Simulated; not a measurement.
# Optical spectrum of NiGe, level by level

Settings are changed, step by step, from a base run on NiGe.

Calculated with an electronic-structure code; DFT, PBE, plane-wave PAW, default files, scalar-relativistic, independent-particle optical response without local fields.

### Step 1. The starting structure

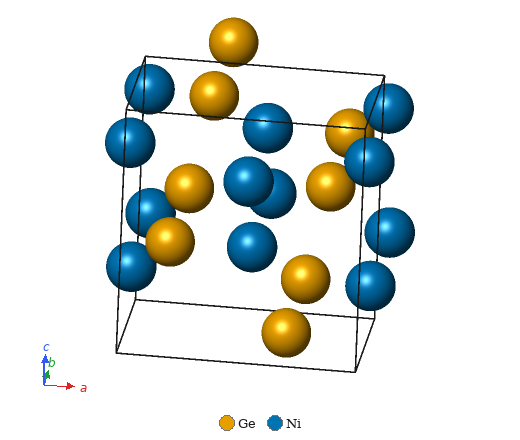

The starting structure, seen slightly off an axis (germanium orange, nickel blue). 1×2×1 cells are drawn. Some periodic images of atoms are drawn too.

### Step 2. Spectrum

The spectrum is a sum over vertical transitions between filled and empty bands at the fixed density, so many empty bands are needed.

Input file input.yaml:

```yaml
crystal:
  lattice:
    - [5.381, 0.0, 0.0]
    - [0.0, 3.428, 0.0]
    - [0.0, 0.0, 5.811]
  atoms:
    - { symbol: Ge, position: [0.312, 0.75, 0.917] }
    - { symbol: Ge, position: [0.688, 0.25, 0.083] }
    - { symbol: Ge, position: [0.188, 0.25, 0.417] }
    - { symbol: Ge, position: [0.812, 0.75, 0.583] }
    - { symbol: Ni, position: [0.495, 0.75, 0.31] }
    - { symbol: Ni, position: [0.505, 0.25, 0.69] }
    - { symbol: Ni, position: [0.005, 0.25, 0.81] }
    - { symbol: Ni, position: [0.995, 0.75, 0.19] }
kpoints:
  mp_grid: { grid: [4, 7, 4] }
scf:
  occupations: { method: fermi_dirac, width: 0.05 }
hamiltonian:
  xc: pbe
  pseudopotentials: { kind: paw }
output:
  optics:
    e_range: [0, 14]
    de: 0.05
    sigma: 0.15
    drude_damping: 0.03
    nscf_kmesh: { grid: [4, 6, 4] }
    bands: { spectra_wanted_up_to: 14 }
```

Started as:

```bash
$ dft run input.yaml --threads 4 --pin off --max-ram 8192MiB --backend cpu --events-out ev --progress --plain --runs-dir out
```

Numbers of over 12 decimals in the logs are rounded to 6 here.

The log of the run:

```text
[...]
Crystal: 8 atoms, lattice volume = 107.190 Å³
Basis set: ecut = 420 eV, 2113 PW (Γ)
Bands: 77, of which v1, the nominal top of the filled ones, is band 64 counted from 1 (63 counted from 0)
[...]
Space group: Pnma (ITA 62), of the structure as read, at distance tolerance 4.8e-5 Å
k-points: 36 of 112
[...]
SCF 1 converged in 11 iterations: F = -40541.246320 eV  dr2 = 1.50e-12
[...]
SCF converged after 11 iterations
Free energy (F): -40541.246320 eV
[...]
Fermi energy:    15.487021 eV
[...]
(head of the table of spectra)
# intraband_term = drude
# n_periodic_directions = 3
# eps1_interband_at_0(xx yy zz xy xz yz) = 94.077609 112.322244 102.765221 0.000000 0.000000 0.000000
# eps1_interband_at_0_completed(xx yy zz) = 94.233947 112.478634 102.921714
# k_sum = mesh_cells
# eps2_relative_error = 0.0008
# drude_weight_relative_error = 0.0084
# eps1_interband_at_0_relative_error = 0.0040
# f_sum_interband_n_eff(xx yy zz) = 37.182493 36.842611 37.606634
# f_sum_interband_n_eff_momentum_only(xx yy zz) = 26.447615 26.285064 26.624215
# fermi_ev = 15.544278
# fermi_mp_grid = 4 6 4
# fermi_mp_shift = 0 0 0
# occupation_method = fermi_dirac
# smearing_width_ev = 5e-2
# drude_damping_ev = 3e-2
# drude_plasma_energy_squared_ev2(xx yy zz xy xz yz) = 26.400678 28.561477 19.963058 0.000000 0.000000 0.000000
# drude_plasma_energy_ev(xx yy zz) = 5.138159 5.344294 4.468004
# f_sum_intraband_n_eff(xx yy zz) = 2.052368 2.220346 1.551912
# f_sum_n_eff(xx yy zz) = 39.234861 39.062957 39.158546 of n_electrons = 128.000000
```

Elapsed: 35 min, on 4 threads of Intel Xeon at 2.50GHz (Skylake/Cascade Lake), shared host; peak memory 2.6 GiB.

This step gave:

```
main peak of the optical conductivity above 1 eV, first axis : 4.350 eV
Drude plasma energy, first axis                              : 5.138 eV
bands summed                                                 : 113
spectra valid up to                                          : 24.48 eV
program's estimate of the k-sum error in Im epsilon          : 0.08 %
electrons in the f-sum                                       : 39.23
```

The Im ε has structure finer than the step of the table below, so its rows give means over 1 eV, whole bins alone (the curve runs from 0.3 to 14 eV). Peaks (eV: height): E ∥ x 1.9: 27.6, 4.1: 18.0; E ∥ y 4.0: 17.3; E ∥ z 1.6: 28.6, 4.0: 24.8.

The Im ε by photon energy; means over each step:

| photon energy (eV) | E ∥ x | E ∥ y | E ∥ z |
| --- | --- | --- | --- |
| 1 | 19.9 | 35.9 | 28.6 |
| 2 | 23.6 | 24.1 | 22.3 |
| 3 | 16.7 | 14.5 | 14.6 |
| 4 | 17.4 | 16.1 | 20.5 |
| 5 | 13.1 | 11.7 | 11.2 |
| 6 | 7.42 | 6.48 | 6.81 |
| 7 | 5.05 | 4.82 | 4.27 |
| 8 | 2.87 | 3.01 | 3.36 |
| 9 | 2.87 | 2.81 | 3.36 |
| 10 | 2.82 | 2.69 | 2.83 |
| 11 | 2.13 | 2.32 | 2.21 |
| 12 | 1.81 | 1.81 | 1.94 |
| 13 | 1.38 | 1.38 | 1.52 |

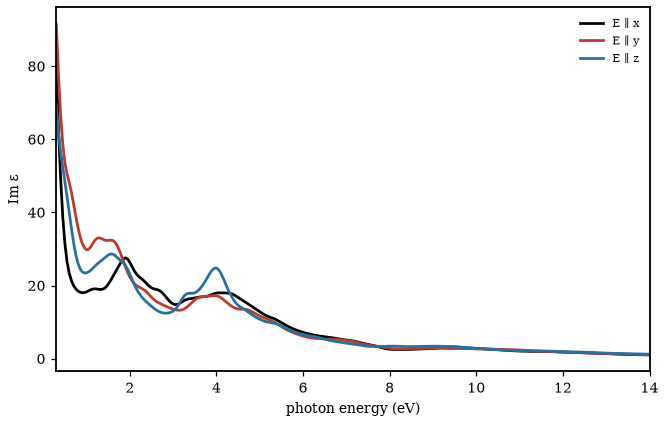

Im ε, plotted against photon energy.

### Step 3. Functional LDA

Another local or semilocal functional on the same cell shows how much of the result is the choice of functional.

This step: DFT, LDA, plane-wave PAW, default files, scalar-relativistic, independent-particle optical response without local fields.

Edit input.yaml of step 2 so:

```diff
@@ -19,3 +19,3 @@
 hamiltonian:
-  xc: pbe
+  xc: lda
   pseudopotentials: { kind: paw }
```

The log of the run:

```text
[...]
Crystal: 8 atoms, lattice volume = 107.190 Å³
Basis set: ecut = 420 eV, 2113 PW (Γ)
Bands: 77, of which v1, the nominal top of the filled ones, is band 64 counted from 1 (63 counted from 0)
[...]
k-points: 36 of 112
[...]
SCF 1 converged in 12 iterations: F = -39959.372710 eV  dr2 = 1.34e-12
[...]
SCF converged after 12 iterations
Free energy (F): -39959.372710 eV
[...]
Fermi energy:    15.082993 eV
[...]
(head of the table of spectra)
# intraband_term = drude
# n_periodic_directions = 3
[...]
# eps1_interband_at_0_completed(xx yy zz) = 93.038697 114.956751 104.185921
# k_sum = mesh_cells
# eps2_relative_error = 0.0008
# drude_weight_relative_error = 0.0087
# eps1_interband_at_0_relative_error = 0.0039
# f_sum_interband_n_eff(xx yy zz) = 36.899041 36.552266 37.308820
# f_sum_interband_n_eff_momentum_only(xx yy zz) = 26.332677 26.170813 26.507399
# fermi_ev = 15.138337
# fermi_mp_grid = 4 6 4
# fermi_mp_shift = 0 0 0
# occupation_method = fermi_dirac
# smearing_width_ev = 5e-2
# drude_damping_ev = 3e-2
[...]
# drude_plasma_energy_ev(xx yy zz) = 5.098618 5.337789 4.454292
# f_sum_intraband_n_eff(xx yy zz) = 2.020901 2.214944 1.542401
# f_sum_n_eff(xx yy zz) = 38.919942 38.767211 38.851221 of n_electrons = 128.000000
```

Run time: 25 min. Hardware: 4 threads; peak memory 2.5 GiB.

Read-outs, printed or worked out from the files:

* main peak of the optical conductivity above 1 eV, first axis: 4.296 eV
* Drude plasma energy, first axis: 5.099 eV
* bands summed: 112
* spectra valid up to: 24.07 eV
* electrons in the f-sum: 38.92

The Im ε, E ∥ x has structure finer than the step of the table below, so its rows give means over 1 eV, whole bins alone (the curve runs from 0.3 to 14 eV). Peaks (eV: height): base run 1.9: 27.6, 4.1: 18.0; functional LDA 1.9: 27.8.

The runs together, line E ∥ x. Im ε, E ∥ x against photon energy; means over each step:

| photon energy (eV) | base run | functional LDA |
| --- | --- | --- |
| 1 | 19.9 | 21.6 |
| 2 | 23.6 | 24.0 |
| 3 | 16.7 | 17.1 |
| 4 | 17.4 | 17.4 |
| 5 | 13.1 | 12.8 |
| 6 | 7.42 | 7.26 |
| 7 | 5.05 | 4.93 |
| 8 | 2.87 | 2.79 |
| 9 | 2.87 | 2.81 |
| 10 | 2.82 | 2.79 |
| 11 | 2.13 | 2.11 |
| 12 | 1.81 | 1.80 |
| 13 | 1.38 | 1.38 |

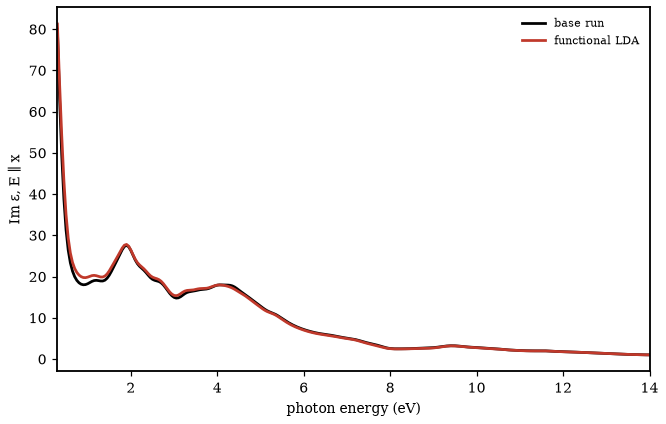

Im ε, E ∥ x, plotted against photon energy.

The conductivity's main peak above 1 eV goes from 4.35 to 4.30 eV and the Drude plasma energy along the first axis goes from 5.14 to 5.10 eV, in 69 % of the base run's time.

### Step 4. Functional r2SCAN

r2SCAN is a meta-GGA; through the kinetic-energy density it tends to open gaps somewhat over a GGA.

This step: DFT, r2SCAN, plane-wave PAW, default files, scalar-relativistic, independent-particle optical response without local fields.

Edit input.yaml of step 3 so:

```diff
@@ -19,3 +19,3 @@
 hamiltonian:
-  xc: lda
+  xc: r2scan
   pseudopotentials: { kind: paw }
```

The log of the run:

```text
[...]
Crystal: 8 atoms, lattice volume = 107.190 Å³
Basis set: ecut = 500 eV, 2731 PW (Γ), exchange–correlation on 160×108×180 points (64 copies of the dense FFT grid, shifted against one another)
Bands: 77, of which v1, the nominal top of the filled ones, is band 64 counted from 1 (63 counted from 0)
[...]
k-points: 36 of 112
[...]
SCF 1 converged in 15 iterations: F = -40594.912469 eV  dr2 = 1.32e-12
[...]
SCF converged after 15 iterations
Free energy (F): -40594.912469 eV
[...]
Fermi energy:    15.325409 eV
[...]
(head of the table of spectra)
# intraband_term = drude
# n_periodic_directions = 3
[...]
# eps1_interband_at_0_completed(xx yy zz) = 93.135844 103.608576 96.607343
# k_sum = mesh_cells
# eps2_relative_error = 0.0010
# drude_weight_relative_error = 0.0117
# eps1_interband_at_0_relative_error = 0.0089
# f_sum_interband_n_eff(xx yy zz) = 38.731442 38.456525 39.251029
# f_sum_interband_n_eff_momentum_only(xx yy zz) = 25.185803 25.045458 25.377754
# fermi_ev = 15.388418
# fermi_mp_grid = 4 6 4
# fermi_mp_shift = 0 0 0
# occupation_method = fermi_dirac
# smearing_width_ev = 5e-2
# drude_damping_ev = 3e-2
[...]
# drude_plasma_energy_ev(xx yy zz) = 5.342418 5.456264 4.586689
# f_sum_intraband_n_eff(xx yy zz) = 2.218788 2.314360 1.635455
# f_sum_n_eff(xx yy zz) = 40.950230 40.770885 40.886484 of n_electrons = 128.000000
```

The job ended after 29 min (4 threads; peak memory 3 GiB).

This step gave:

```
main peak of the optical conductivity above 1 eV, first axis : 4.568 eV
Drude plasma energy, first axis                              : 5.342 eV
bands summed                                                 : 113
spectra valid up to                                          : 25.79 eV
program's estimate of the k-sum error in Im epsilon          : 0.1 %
electrons in the f-sum                                       : 40.95
```

The Im ε, E ∥ x has structure finer than the step of the table below, so its rows give means over 1 eV, whole bins alone (the curve runs from 0.3 to 14 eV). Peaks (eV: height): base run 1.9: 27.6, 4.1: 18.0; functional r2SCAN 2.0: 26.1, 4.5: 17.3.

The runs together, line E ∥ x. Im ε, E ∥ x against photon energy; means over each step:

| photon energy (eV) | base run | functional r2SCAN |
| --- | --- | --- |
| 1 | 19.9 | 16.7 |
| 2 | 23.6 | 21.9 |
| 3 | 16.7 | 15.8 |
| 4 | 17.4 | 16.2 |
| 5 | 13.1 | 13.9 |
| 6 | 7.42 | 8.24 |
| 7 | 5.05 | 5.42 |
| 8 | 2.87 | 3.40 |
| 9 | 2.87 | 2.42 |
| 10 | 2.82 | 2.95 |
| 11 | 2.13 | 2.44 |
| 12 | 1.81 | 1.95 |
| 13 | 1.38 | 1.61 |

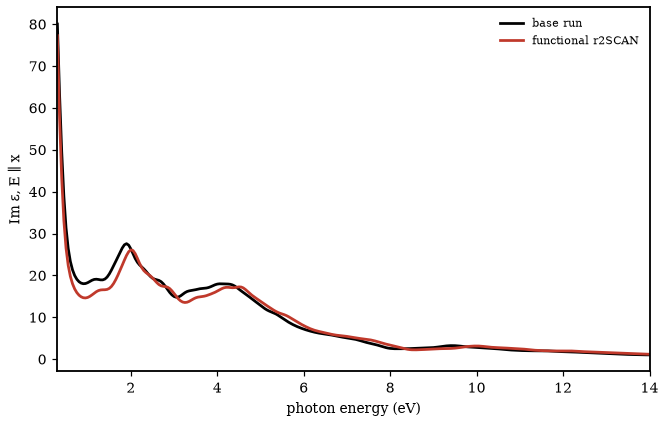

Im ε, E ∥ x against photon energy.

The conductivity's main peak above 1 eV goes from 4.35 to 4.57 eV and the Drude plasma energy along the first axis goes from 5.14 to 5.34 eV, at about the same cost.

### Step 5. Runs side by side

Times are for 4 threads of Intel Xeon at 2.50GHz (Skylake/Cascade Lake), shared host. Results by setting:

| no. | run | Drude plasma energy, first axis (eV) | main peak of the optical conductivity above 1 eV, first axis (eV) | time | memory (GiB) |
| --- | --- | --- | --- | --- | --- |
| 1 | spectrum | 5.138 | 4.350 | 35 min | 2.6 |
| 2 | functional LDA | 5.099 | 4.296 | 25 min | 2.5 |
| 3 | functional r2SCAN | 5.342 | 4.568 | 29 min | 3.0 |

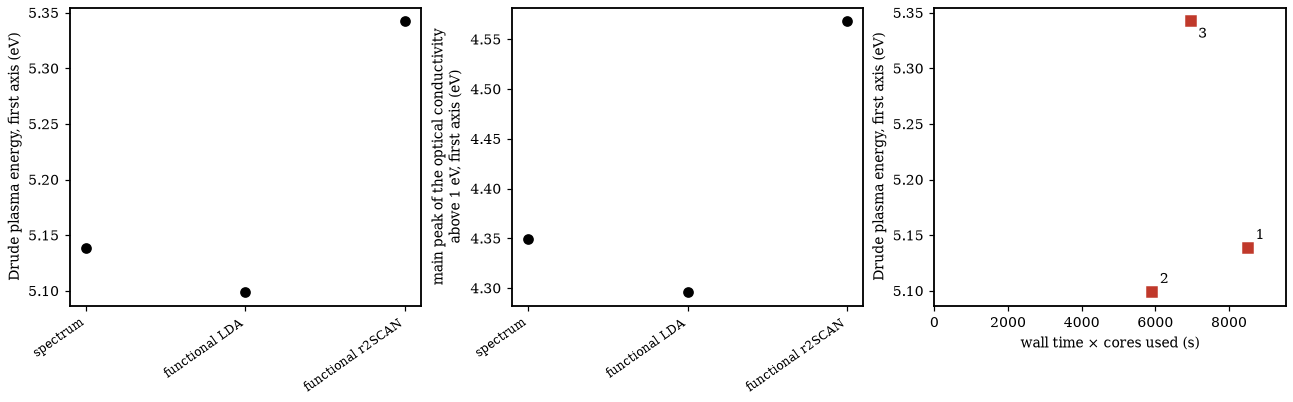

The series as plots; the last panel sets the first result against cost, with the runs numbered as in the table.

### Step 6. What came out

```yaml
main_peak_of_the_optical_conductivity_above_1_ev_first_axis: 4.35 eV
drude_plasma_energy_first_axis: 5.14 eV
```

In words: The Drude plasma energy along the first axis moves most in “functional r2SCAN” (+4 %). It changes by under 1 % in “functional LDA”. Along x the bare Drude plasma energy is 5.1 eV; Re ε first rises through zero at 1.07 eV, far lower, because interband transitions screen the carriers. Im ε is 19 there, so the loss peak at that energy is weak. Across the runs of step 5 the Drude plasma energy, first axis runs from 5.10 eV (functional LDA) to 5.34 eV (functional r2SCAN). In the base run ε includes the program's bounded estimate of what the bands above those summed add. The carriers' damping of 0.03 eV is typed, not computed; at 0.8 eV the carriers give 8 % of Im ε along the first axis; the rest comes from the sum over bands, which at low energy also holds close bands and the noise of the mesh. The run has no spin polarisation. A start with parallel moments lost them; other magnetic orders weren't tried. The Fermi-Dirac width of 0.05 eV acts as an electron temperature of 580 K in the carriers' term.

[Logs are printed without paths, hosts, clocks, repeated set-up lines and the standing remarks that a program may print on its own settings, such as how far it seeks lower states.]

[Hosts, paths, dates, database ids (printed as entryN), source tags and the programs' standing remarks are cut or masked in the printed files.]
